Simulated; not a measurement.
# V_P in BP (F-43m), charge 0

One charge state (0) of a vacancy in BP (F-43m), run in a cell of 54 host atoms with 1 P taken out.

Main program and level: unnamed code; plane-wave PAW DFT, r2SCAN; relaxation and single points of a defect supercell.

## Step 1: The starting structure

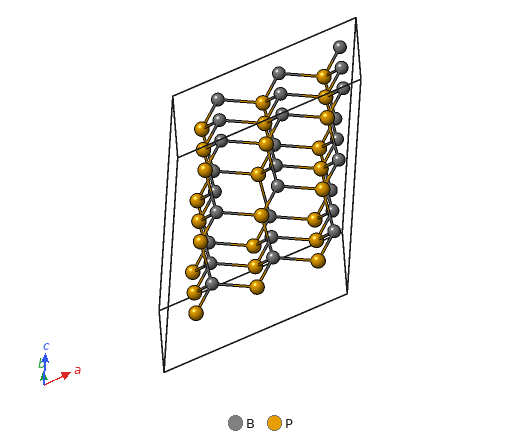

The cell as given, slightly off an axis (boron grey, phosphorus orange).

The cell holds 53 atoms: 27 B and 26 P. Its edges and angles: a = 9.479 Å, b = 9.479 Å, c = 9.479 Å, α = 60.0°, β = 60.0°, γ = 60.0°. It derives from BP (space group F-43m). Nearest the centre at fractional (0.250, 0.583, 0.583): B34 at 1.93 Å, B28 at 1.93 Å, B16 at 1.93 Å, B32 at 1.93 Å, P15 at 3.16 Å, P25 at 3.16 Å, P21 at 3.16 Å, P6 at 3.16 Å.

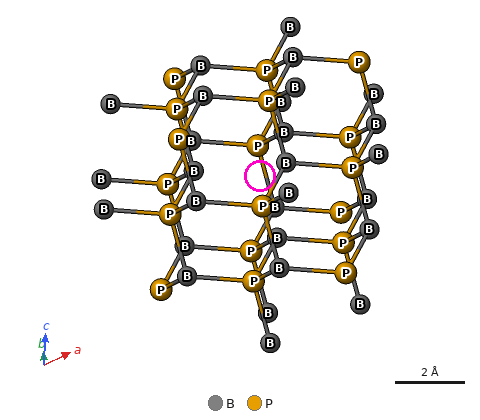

The atoms within 5 Å of the centre. A ring marks the centre wherever it is empty.

Known beforehand: the electronic dielectric constant, 9.31, and the static one, 9.42, computed on the host (DFPT, PBEsol, on the r2SCAN cell), and a cell off the functional's own equilibrium shifts the ionic part.

The relaxed host is scaled by −1.5 % along all axes; the dielectric constants are those of the unstrained host.

The cell's shortest repeat is 9.5 Å.

The total moment is held at 1 μB.

## Step 2: Relaxation, r2SCAN

Each atom starts 0.05 Å or so off its site in a random direction: a symmetric start keeps its symmetry, and would miss off-centre moves and Jahn–Teller distortions. Forces are taken on a 2×2×2 shifted mesh. The electron count is odd, so at least one spin is unpaired; this run locks the moment at 1 μB.

q0_M1.relax/input.yaml reads:

```yaml
crystal:
  lattice:
    - [0.0, 6.70248788, 6.70248788]
    - [6.70248788, 0.0, 6.70248788]
    - [6.70248788, 6.70248788, 0.0]
  atoms:
    - { symbol: B, position: [0.0, 0.0, 0.0] }
    - { symbol: P, position: [0.25, 0.25, 0.25] }
    - { symbol: B, position: [0.0, 0.0, 0.33333333] }
    - { symbol: P, position: [0.25, 0.25, 0.58333333] }
    - { symbol: B, position: [0.0, 0.0, 0.66666667] }
    - { symbol: P, position: [0.25, 0.25, 0.91666667] }
    - { symbol: B, position: [0.0, 0.33333333, 0.0] }
    - { symbol: P, position: [0.25, 0.58333333, 0.25] }
    - { symbol: B, position: [0.0, 0.33333333, 0.33333333] }
    - { symbol: B, position: [0.0, 0.33333333, 0.66666667] }
    - { symbol: P, position: [0.25, 0.58333333, 0.91666667] }
    - { symbol: B, position: [0.0, 0.66666667, 0.0] }
    - { symbol: P, position: [0.25, 0.91666667, 0.25] }
    - { symbol: B, position: [0.0, 0.66666667, 0.33333333] }
    - { symbol: P, position: [0.25, 0.91666667, 0.58333333] }
    - { symbol: B, position: [0.0, 0.66666667, 0.66666667] }
    - { symbol: P, position: [0.25, 0.91666667, 0.91666667] }
    - { symbol: B, position: [0.33333333, 0.0, 0.0] }
    - { symbol: P, position: [0.58333333, 0.25, 0.25] }
    - { symbol: B, position: [0.33333333, 0.0, 0.33333333] }
    - { symbol: P, position: [0.58333333, 0.25, 0.58333333] }
    - { symbol: B, position: [0.33333333, 0.0, 0.66666667] }
    - { symbol: P, position: [0.58333333, 0.25, 0.91666667] }
    - { symbol: B, position: [0.33333333, 0.33333333, 0.0] }
    - { symbol: P, position: [0.58333333, 0.58333333, 0.25] }
    - { symbol: B, position: [0.33333333, 0.33333333, 0.33333333] }
    - { symbol: P, position: [0.58333333, 0.58333333, 0.58333333] }
    - { symbol: B, position: [0.33333333, 0.33333333, 0.66666667] }
    - { symbol: P, position: [0.58333333, 0.58333333, 0.91666667] }
    - { symbol: B, position: [0.33333333, 0.66666667, 0.0] }
    - { symbol: P, position: [0.58333333, 0.91666667, 0.25] }
    - { symbol: B, position: [0.33333333, 0.66666667, 0.33333333] }
    - { symbol: P, position: [0.58333333, 0.91666667, 0.58333333] }
    - { symbol: B, position: [0.33333333, 0.66666667, 0.66666667] }
    - { symbol: P, position: [0.58333333, 0.91666667, 0.91666667] }
    - { symbol: B, position: [0.66666667, 0.0, 0.0] }
    - { symbol: P, position: [0.91666667, 0.25, 0.25] }
    - { symbol: B, position: [0.66666667, 0.0, 0.33333333] }
    - { symbol: P, position: [0.91666667, 0.25, 0.58333333] }
    - { symbol: B, position: [0.66666667, 0.0, 0.66666667] }
    - { symbol: P, position: [0.91666667, 0.25, 0.91666667] }
    - { symbol: B, position: [0.66666667, 0.33333333, 0.0] }
    - { symbol: P, position: [0.91666667, 0.58333333, 0.25] }
    - { symbol: B, position: [0.66666667, 0.33333333, 0.33333333] }
    - { symbol: P, position: [0.91666667, 0.58333333, 0.58333333] }
    - { symbol: B, position: [0.66666667, 0.33333333, 0.66666667] }
    - { symbol: P, position: [0.91666667, 0.58333333, 0.91666667] }
    - { symbol: B, position: [0.66666667, 0.66666667, 0.0] }
    - { symbol: P, position: [0.91666667, 0.91666667, 0.25] }
    - { symbol: B, position: [0.66666667, 0.66666667, 0.33333333] }
    - { symbol: P, position: [0.91666667, 0.91666667, 0.58333333] }
    - { symbol: B, position: [0.66666667, 0.66666667, 0.66666667] }
    - { symbol: P, position: [0.91666667, 0.91666667, 0.91666667] }
  host:
    repeats: [3, 3, 3]
    atoms:
      - { symbol: B, position: [0.0, 0.0, 0.0] }
      - { symbol: P, position: [0.75, 0.75, 0.75] }
basis:
  ecutwfc: 500
  xc_grid: 2
hamiltonian:
  xc: r2scan
  pseudopotentials: { kind: paw, paw: { folder: soft_1 } }
kpoints:
  mp_grid: { grid: [2, 2, 2], shift: [0.5, 0.5, 0.5] }
magnetization:
  spin_polarized: true
  initial_magnetization: 1
  spin_locking: { lock_magnetization: hard }
scf:
  occupations: { method: fixed }
  max_iter: 60
output:
  forces: true
  charged_corrections:
    epsilon: 9.31
    static_epsilon: 9.42
    defect_position: [0.25, 0.583333, 0.583333]
relax:
  f_tol: 0.02
  max_steps: 80
  random_displacement: { amplitude: 0.05, seed: 742 }
checkpoint:
  write: "../q0_M1.relax.run"
  compress: false
  write_wavefunctions: true
  write_every: 100000
```

The run is started by

```sh
$ dft run input.yaml --threads 4 --pin off --max-ram 7536MiB --backend cpu --events-out ev --progress --plain --runs-dir out
```

Numbers of over 12 decimals in the logs are rounded to 6 here.

The log of the run:

```text
[... repeated set-up lines and file paths are left out, and long positions are rounded to six places ...]
Warning: This run holds its total moment fixed (magnetization.spin_locking.lock_magnetization: hard) and mixes its density by anderson or broyden (scf.mixing.algorithm, typed or taken by auto). [...]
Engine: dft, aarch64-unknown-linux-gnu
Pseudopotentials: kind: paw
Pseudopotential: B, paw, valence charge 3, recommended cutoff 500 eV (meta_gga), soft_1/B.paw
Pseudopotential: P, paw, valence charge 5, recommended cutoff 500 eV (meta_gga), soft_1/P.paw
Functional definition: r2SCAN
  parameter k0 = 0.174
  parameter k1 = 0.065
  parameter a1 = 4.9479
  exchange = r2scan_x(k0 = k0, k1 = k1, a1 = a1)
  correlation = r2scan_c
Crystal: 53 atoms, lattice volume = 602.196 Å³
Basis set: ecut = 500 eV, 15353 PW (Γ), exchange–correlation on 144×144×144 points (8 copies of the dense FFT grid, shifted against one another)
Bands: 159, of which v1, the nominal top of the filled ones, is band 106 counted from 1 (105 counted from 0)
Symmetry: 1 space group operations
k-points: 4 of 8 (time reversal used)
Non-local potential: B, projectors of the file, l = 0: 2, l = 1: 2, l = 2: 1
Non-local potential: P, projectors of the file, l = 0: 2, l = 1: 2, l = 2: 1
PAW form: soft (Blöchl's): semilocal exchange-correlation on the pseudo side does not see the compensation charge
PAW frozen core: B, regenerated for the run's functional (the file was generated under x = pbe(κ = 0.804, μ = 0.219515), c = pbe(β = 0.066725))
PAW frozen core: P, regenerated for the run's functional (the file was generated under x = pbe(κ = 0.804, μ = 0.219515), c = pbe(β = 0.066725))
PAW one-centre angular grid: B, 302 points (default); XC on 223 of its mesh's 2233 points in the sphere
PAW one-centre angular grid: P, 302 points (default); XC on 160 Gauss nodes
Initial density: superposition of atomic densities (chi_scale 0.1, normalization cell)
Starting moments: Σ|m| = 1 μB on 53 of 53 sites
Initial wavefunctions: pseudopotential atomic-orbital guess
Functional: x = r2scan, c = r2scan; τ floored in thin density (d = 2e-4 eV/Å³)
SCF iter   1: F=—  HF=-23993.492587 eV  |F-HF|=—  |Δ(HF+E_count)|=         —  Δρ=4.51e-2 (↑4.49e-2 ↓4.51e-2)  dr2=5.09e1  dr2_τ=1.53e0  dr2_m=3.69e-2  M=1.000 μB ∫|m|=1.004 μB  β_m=1.20  ethr=3.10e-3  ⟨swp⟩=5.0  Hψ=4558  notcnv=0  defer=398
preconditioner: auto → Resta (q_TF=auto, 2.291 Å⁻¹)  ε∞=4.5  [insulator: Δε(μ)=0.139 eV  Ē_g=11.833 eV  n_scr=112 (ndim 8)  ℏωp=22.0 eV  f_vac=0.000  ε∞_Penn≈4.5]
spin=Collinear: Resta preconditioning applied to the charge; magnetization (m = ρ↑ − ρ↓) channel mixes plain (no charge-response kernel on spin).
SCF iter   2: F=—  HF=-23986.888252 eV  |F-HF|=—  |Δ(HF+E_count)|=    6.60e0  Δρ=3.12e-2 (↑3.11e-2 ↓3.12e-2)  dr2=2.33e1  dr2_τ=5.14e-2  dr2_m=1.15e-3  M=1.000 μB ∫|m|=1.107 μB  β_m=1.20  ethr=3.10e-3  ⟨swp⟩=2.4  Hψ=2173  notcnv=0  defer=398  κ⁻¹=1.0e0(r=1)
SCF iter   3: F=—  HF=-23983.190849 eV  |F-HF|=—  |Δ(HF+E_count)|=    3.70e0  Δρ=1.06e-2 (↑1.06e-2 ↓1.05e-2)  dr2=2.47e0  dr2_τ=1.00e-2  dr2_m=9.11e-4  M=1.000 μB ∫|m|=1.207 μB  β_m=1.20  ethr=3.10e-3  ⟨swp⟩=2.2  Hψ=1780  notcnv=0  defer=400  κ⁻¹=6.5e-2(r=2)
SCF iter   4: F=—  HF=-23983.103412 eV  |F-HF|=—  |Δ(HF+E_count)|=   8.74e-2  Δρ=5.09e-3 (↑5.09e-3 ↓5.07e-3)  dr2=6.39e-1  dr2_τ=1.89e-3  dr2_m=1.07e-4  M=1.000 μB ∫|m|=1.192 μB  β_m=1.20  ethr=1.17e-3  ⟨swp⟩=3.0  Hψ=1757  notcnv=0  defer=411  κ⁻¹=6.2e-3(r=3)
SCF iter   5: F=—  HF=-23983.076736 eV  |F-HF|=—  |Δ(HF+E_count)|=   2.67e-2  Δρ=9.86e-4 (↑9.86e-4 ↓9.69e-4)  dr2=1.42e-2  dr2_τ=4.13e-4  dr2_m=2.69e-4  M=1.000 μB ∫|m|=1.162 μB  β_m=1.20  ethr=3.03e-4  ⟨swp⟩=3.1  Hψ=1759  notcnv=0  defer=412  κ⁻¹=1.2e-4(r=4)
SCF iter   6: F=—  HF=-23983.082100 eV  |F-HF|=—  |Δ(HF+E_count)|=   5.36e-3  Δρ=6.70e-4 (↑6.70e-4 ↓6.63e-4)  dr2=5.75e-3  dr2_τ=1.54e-4  dr2_m=2.07e-5  M=1.000 μB ∫|m|=1.184 μB  β_m=1.20  ethr=6.73e-6  ⟨swp⟩=3.4  Hψ=1723  notcnv=0  defer=412  κ⁻¹=8.3e-5(r=5)
SCF iter   7: F=—  HF=-23983.084837 eV  |F-HF|=—  |Δ(HF+E_count)|=   2.74e-3  Δρ=2.22e-4 (↑1.99e-4 ↓2.22e-4)  dr2=5.99e-4  dr2_τ=1.05e-5  dr2_m=3.15e-5  M=1.000 μB ∫|m|=1.194 μB  β_m=1.20  ethr=2.72e-6  ⟨swp⟩=2.1  Hψ=1770  notcnv=0  defer=412  κ⁻¹=1.3e-5(r=6)
SCF iter   8: F=—  HF=-23983.085306 eV  |F-HF|=—  |Δ(HF+E_count)|=   4.69e-4  Δρ=9.48e-5 (↑9.48e-5 ↓9.45e-5)  dr2=1.60e-4  dr2_τ=1.22e-6  dr2_m=1.24e-6  M=1.000 μB ∫|m|=1.185 μB  β_m=1.20  ethr=2.84e-7  ⟨swp⟩=2.6  Hψ=1671  notcnv=0  defer=412  κ⁻¹=4.8e-6(r=7)
SCF iter   9: F=—  HF=-23983.085377 eV  |F-HF|=—  |Δ(HF+E_count)|=   7.01e-5  Δρ=2.57e-5 (↑2.25e-5 ↓2.57e-5)  dr2=9.66e-6  dr2_τ=2.27e-7  dr2_m=6.74e-7  M=1.000 μB ∫|m|=1.182 μB  β_m=1.20  ethr=4.74e-9  ⟨swp⟩=3.9  Hψ=4574  notcnv=0  κ⁻¹=4.7e-7(r=8)
SCF iter  10: F=—  HF=-23983.085382 eV  |F-HF|=—  |Δ(HF+E_count)|=   5.03e-6  Δρ=1.21e-5 (↑1.07e-5 ↓1.21e-5)  dr2=2.61e-6  dr2_τ=1.16e-7  dr2_m=3.28e-8  M=1.000 μB ∫|m|=1.183 μB  β_m=1.20  ethr=4.58e-9  ⟨swp⟩=4.9  Hψ=3217  notcnv=0  κ⁻¹=8.1e-8(r=8)
SCF iter  11: F=-23983.085381 eV  HF=-23983.085381 eV  |F-HF|=4.23e-8  |Δ(HF+E_count)|=   8.75e-7  Δρ=6.09e-6 (↑6.09e-6 ↓5.25e-6)  dr2=6.82e-7  dr2_τ=2.64e-8  dr2_m=1.23e-8  M=1.000 μB ∫|m|=1.184 μB  ethr=1.24e-9  ⟨swp⟩=4.0  Hψ=2848  notcnv=0
SCF 1 converged in 11 iterations: F = -23983.085381 eV  dr2 = 6.82e-7
  greatest PAW one-centre occupation: 0.768 electrons in one spin orbital (limit 2), on the P atom at site 10 (counted from 0), in its partial waves of l = 0
relax step   1: F+E_penalty+E_count = -23983.08538070 eV  Δ(F+E_penalty+E_count) = +0.000e0 eV  max|allowed force component| = 2.443e0 eV/Å  Δτ_max = 0.0000 Å  (11 SCF iters, dr2 threshold 1.00e-5 eV, accepted)
[... the SCF cycles and remarks between the steps are left out from here to the last step ...]
relax step   2: F+E_penalty+E_count = -23984.69989235 eV  Δ(F+E_penalty+E_count) = -1.615e0 eV  max|allowed force component| = 1.049e0 eV/Å  Δτ_max = 0.0749 Å  (8 SCF iters, dr2 threshold 1.00e-4 eV, accepted)
relax step   3: F+E_penalty+E_count = -23985.00989225 eV  Δ(F+E_penalty+E_count) = -3.100e-1 eV  max|allowed force component| = 2.221e-1 eV/Å  Δτ_max = 0.1669 Å  (8 SCF iters, dr2 threshold 6.88e-5 eV, accepted)
relax step   4: F+E_penalty+E_count = -23985.08848658 eV  Δ(F+E_penalty+E_count) = -7.859e-2 eV  max|allowed force component| = 4.130e-2 eV/Å  Δτ_max = 0.0873 Å  (9 SCF iters, dr2 threshold 3.08e-6 eV, accepted)
SCF iter   1: F=—  HF=-23985.089579 eV  |F-HF|=—  |Δ(HF+E_count)|=         —  Δρ=2.09e-4 (↑1.88e-4 ↓2.09e-4)  dr2=1.22e-3  dr2_τ=9.93e-5  dr2_m=1.23e-5  M=1.000 μB ∫|m|=1.179 μB  β_m=1.20  ethr=4.42e-6  ⟨swp⟩=5.9  Hψ=2573  notcnv=0  defer=411
SCF iter   2: F=—  HF=-23985.089789 eV  |F-HF|=—  |Δ(HF+E_count)|=   2.10e-4  Δρ=1.37e-4 (↑1.37e-4 ↓1.33e-4)  dr2=5.11e-4  dr2_τ=5.82e-7  dr2_m=6.74e-7  M=1.000 μB ∫|m|=1.179 μB  β_m=1.20  ethr=5.80e-7  ⟨swp⟩=2.4  Hψ=1655  notcnv=0  defer=411  κ⁻¹=1.0e0(r=1)
SCF iter   3: F=—  HF=-23985.089695 eV  |F-HF|=—  |Δ(HF+E_count)|=   9.42e-5  Δρ=5.69e-5 (↑5.62e-5 ↓5.69e-5)  dr2=6.08e-5  dr2_τ=1.70e-7  dr2_m=3.19e-7  M=1.000 μB ∫|m|=1.178 μB  β_m=1.20  ethr=2.42e-7  ⟨swp⟩=2.1  Hψ=1391  notcnv=0  defer=411  κ⁻¹=1.3e-1(r=2)
SCF iter   4: F=—  HF=-23985.089501 eV  |F-HF|=—  |Δ(HF+E_count)|=   1.93e-4  Δρ=2.38e-5 (↑2.38e-5 ↓2.36e-5)  dr2=1.19e-5  dr2_τ=2.89e-8  dr2_m=7.07e-8  M=1.000 μB ∫|m|=1.178 μB  β_m=1.20  ethr=2.88e-8  ⟨swp⟩=2.5  Hψ=1711  notcnv=0  defer=411  κ⁻¹=7.1e-3(r=3)
SCF iter   5: F=—  HF=-23985.089502 eV  |F-HF|=—  |Δ(HF+E_count)|=   3.25e-7  Δρ=8.46e-6 (↑6.50e-6 ↓8.46e-6)  dr2=9.60e-7  dr2_τ=8.18e-9  dr2_m=6.76e-8  M=1.000 μB ∫|m|=1.178 μB  β_m=1.20  ethr=5.63e-9  ⟨swp⟩=3.0  Hψ=1602  notcnv=0  defer=411  κ⁻¹=1.4e-3(r=4)
SCF iter   6: F=—  HF=-23985.089502 eV  |F-HF|=—  |Δ(HF+E_count)|=   6.85e-7  Δρ=4.13e-6 (↑3.32e-6 ↓4.13e-6)  dr2=3.25e-7  dr2_τ=8.70e-10  dr2_m=8.44e-9  M=1.000 μB ∫|m|=1.178 μB  β_m=1.20  ethr=4.55e-10  ⟨swp⟩=2.9  Hψ=1608  notcnv=0  defer=411  κ⁻¹=2.6e-4(r=5)
SCF iter   7: F=—  HF=-23985.089502 eV  |F-HF|=—  |Δ(HF+E_count)|=   1.58e-7  Δρ=1.87e-6 (↑1.87e-6 ↓1.47e-6)  dr2=5.85e-8  dr2_τ=2.56e-10  dr2_m=2.64e-9  M=1.000 μB ∫|m|=1.178 μB  β_m=1.20  ethr=4.74e-11  ⟨swp⟩=3.0  Hψ=3948  notcnv=0  κ⁻¹=5.1e-5(r=6)
SCF iter   8: F=—  HF=-23985.089502 eV  |F-HF|=—  |Δ(HF+E_count)|=   3.85e-8  Δρ=6.61e-7 (↑6.61e-7 ↓6.03e-7)  dr2=8.62e-9  dr2_τ=5.80e-11  dr2_m=2.55e-10  M=1.000 μB ∫|m|=1.178 μB  β_m=1.20  ethr=2.77e-11  ⟨swp⟩=4.5  Hψ=3005  notcnv=0  κ⁻¹=1.2e-5(r=7)
SCF iter   9: F=-23985.089502 eV  HF=-23985.089502 eV  |F-HF|=1.06e-9  |Δ(HF+E_count)|=   6.59e-9  Δρ=2.93e-7 (↑2.93e-7 ↓2.78e-7)  dr2=1.87e-9  dr2_τ=1.66e-11  dr2_m=1.47e-11  M=1.000 μB ∫|m|=1.178 μB  ethr=4.08e-12  ⟨swp⟩=3.5  Hψ=2594  notcnv=0
SCF 5 converged in 9 iterations: F = -23985.089502 eV  dr2 = 1.87e-9
relax step   5: F+E_penalty+E_count = -23985.08950248 eV  Δ(F+E_penalty+E_count) = -1.016e-3 eV  max|allowed force component| = 8.269e-3 eV/Å  Δτ_max = 0.0106 Å  (9 SCF iters, accepted)
NSCF: frozen V_eff on 4 k-points
the band table was solved once a step of the walk had ended and its energy, with any forces and stress, was formed, with the checks that follow a solve (8017 applications of the Hamiltonian). They found nothing against the state; [...]
iter 1 solved again at ethr=1.00e-12 eV; its pass at ethr=3.10e-3 eV (dr2=1.89e-9 eV) is discarded
SCF iter   1: F=—  HF=-23985.089502 eV  |F-HF|=—  |Δ(HF+E_count)|=         —  Δρ=2.93e-7 (↑2.93e-7 ↓2.79e-7)  dr2=1.87e-9  dr2_τ=1.66e-11  dr2_m=1.46e-11  M=1.000 μB ∫|m|=1.178 μB  β_m=1.20  ethr=1.00e-12  ⟨swp⟩=2.9  Hψ=4391  notcnv=0
SCF iter   2: F=-23985.089502 eV  HF=-23985.089502 eV  |F-HF|=7.31e-10  |Δ(HF+E_count)|=  5.68e-10  Δρ=2.15e-7 (↑2.15e-7 ↓2.15e-7)  dr2=1.06e-9  dr2_τ=8.24e-12  dr2_m=5.42e-13  M=1.000 μB ∫|m|=1.178 μB  ethr=1.00e-12  ⟨swp⟩=2.0  Hψ=1797  notcnv=0
SCF 6 converged in 2 iterations: F = -23985.089502 eV  dr2 = 1.06e-9
NSCF: frozen V_eff on 4 k-points
the band table was solved once a step of the walk had ended and its energy, with any forces and stress, was formed, with the checks that follow a solve (4771 applications of the Hamiltonian). They found nothing against the state; [...]
SCF converged after 2 iterations
Stability not checked: this state was not tested for a lower state beside it, because the mixer in use, unlike msr1, does not test its closes by its own steps (another_mixer; see scf.mixing.algorithm and scf.lower_state_search)
Magnetization: 1.0000 μB (106.0000 up, 105.0000 down)
Absolute magnetization: 1.1815 μB (∫|ρ↑−ρ↓|, with the PAW one-centre terms)
Spin contamination: 0.0175 ħ² per cell (⟨S²⟩ above its minimum at these occupations)
Per-site moments (μB) at R_I (Å): [(0.00200537, 0.798014), (-0.000747413, 0.797870), (0.00307229, 0.795838), [... 50 left out ...]
Free energy (F): -23985.089502 eV
Harris-Foulkes:  -23985.089502 eV  (|F-HF|=7.31e-10)
Internal energy: -23985.089502 eV  (E = F + TS)
E sigma→0 (E₀):  -23985.089502 eV
Fermi energy:    10.499369 (↑ 10.499369, ↓ 9.002238) eV
--- Per-component energies (eV) ---
  E_band       = 524.649847
  E_kinetic    = 3234.782931
  E_local      = -1736.382913  (includes V_loc(G=0)·N_el)
  E_nonlocal   = 1025.495416
  E_hartree    = 518.495995
  E_xc         = -2686.233417
  E_vxc        = -2896.901345  (∫ρ·V_xc dr)
  E_paw        = -16868.691071  (= ΣΔE_a)
  E_vpaw       = -270.935390  (= ΣTr[D̂ρ^β])
  E_aug_tail   = 0.000008  (compensation charges beyond the density's cutoff)
  E_vtau       = 131.599303  (kinetic-family band-sum trace: ∫τ·v_τ [+ j·A + Jᵃ·Aᵃ] dr)
  E_ewald      = -7469.696614
  E_core_change = -2.859838  (= ΣΔE_core)
  E_smearing   = -0.000000  (= −TS)
  E_closure    = 0.000000  (closes the sum)
  Σ components = -23985.089502   (vs F -23985.089502, Δ=0.00e0)
--- Forces (eV/Å), atoms counted from 1 ---
  atom   1  B     -0.00052520     0.00081826    -0.00062011
  atom   2  P     -0.00124176    -0.00094915    -0.00067630
  [... 3 atoms left out ...]
  atom   6  P     -0.00020887    -0.00063746    -0.00040537
  [... 4 atoms left out ...]
  atom  11  P     -0.00293814    -0.00306779    -0.00068588
  [... 1 atom left out ...]
  atom  13  P     -0.00093161    -0.00170230     0.00111883
  [... 1 atom left out ...]
  atom  15  P     -0.00362198     0.00012821    -0.00293811
  atom  16  B     -0.00360508    -0.00032189    -0.00077003
  [... 10 atoms left out ...]
  atom  27  P      0.00023625    -0.00277110    -0.00284627
  atom  28  B     -0.00068065    -0.00216398    -0.00070972
  [... 3 atoms left out ...]
  atom  32  B      0.00101065     0.00157014    -0.00304053
  [... 1 atom left out ...]
  atom  34  B      0.00747240     0.00738990     0.00828008
  [... 16 atoms left out ...]
  atom  51  P      0.00053792    -0.00204803    -0.00098455
  [... 2 atoms left out ...]
  max |Σ_I F_I| component: 5.14e-4 eV/Å
--- Band table (eV; the first three rows and the last of 8) ---
  k-point 0 ↑: bands = ["-7.0240", "-5.9675", "-5.3220", "-5.3220", [... 151 left out ...] "15.7584", "16.1979", "16.1979", "16.3940"]
  k-point 1 ↑: bands = ["-6.6761", "-6.3130", "-5.9559", "-5.6537", [... 151 left out ...] "15.9036", "16.0409", "16.0639", "16.2552"]
  [... further k-points left out ...]
--- Relaxed structure (5 steps of the walk, 5 accepted, 0 SCFs on fresh bases) ---
  F+E_penalty+E_count = -23985.08950248 eV   max|allowed force component| = 8.269e-3 eV/Å
  atoms:
    - { symbol: B, position: [-0.000239, -9.055607302488081e-5, 0.000155] }
    - { symbol: P, position: [0.249823, 0.249775, 0.250038] }
    [... 3 atoms left out ...]
    - { symbol: P, position: [0.249082, 0.253361, 0.914831] }
    [... 4 atoms left out ...]
    - { symbol: P, position: [0.249215, 0.582462, 0.915088] }
    [... 1 atom left out ...]
    - { symbol: P, position: [0.249082, 0.914579, 0.253610] }
    [... 1 atom left out ...]
    - { symbol: P, position: [0.249217, 0.914829, 0.582720] }
    - { symbol: B, position: [-0.011284, 0.670146, 0.670408] }
    [... 10 atoms left out ...]
    - { symbol: P, position: [0.581582, 0.582462, 0.582718] }
    - { symbol: B, position: [0.336896, 0.321990, 0.670397] }
    [... 3 atoms left out ...]
    - { symbol: B, position: [0.336921, 0.670163, 0.322161] }
    [... 1 atom left out ...]
    - { symbol: B, position: [0.337828, 0.671072, 0.671342] }
    [... 16 atoms left out ...]
    - { symbol: P, position: [0.920123, 0.914571, 0.582581] }
    [... 2 atoms left out ...]
```

The job ended after 5.5 min (4 threads of Arm Neoverse V2, shared host; peak memory 3.3 GiB; 21 min of CPU time).

(Continued in part 2 of 2.)

[Logs are printed without paths, hosts, clocks, repeated set-up lines and the standing remarks that a program may print on its own settings, such as how far it seeks lower states.]

[Hosts, paths, dates, database ids (printed as entryN), source tags and the programs' standing remarks are cut or masked in the printed files.]

[A defect's name tells the site on which it was built; relaxed atoms can leave that site.]

[For some hosts the program warned that the k-mesh of the response run may be too coarse for force constants and the static dielectric constant; such warnings are not shown here.]
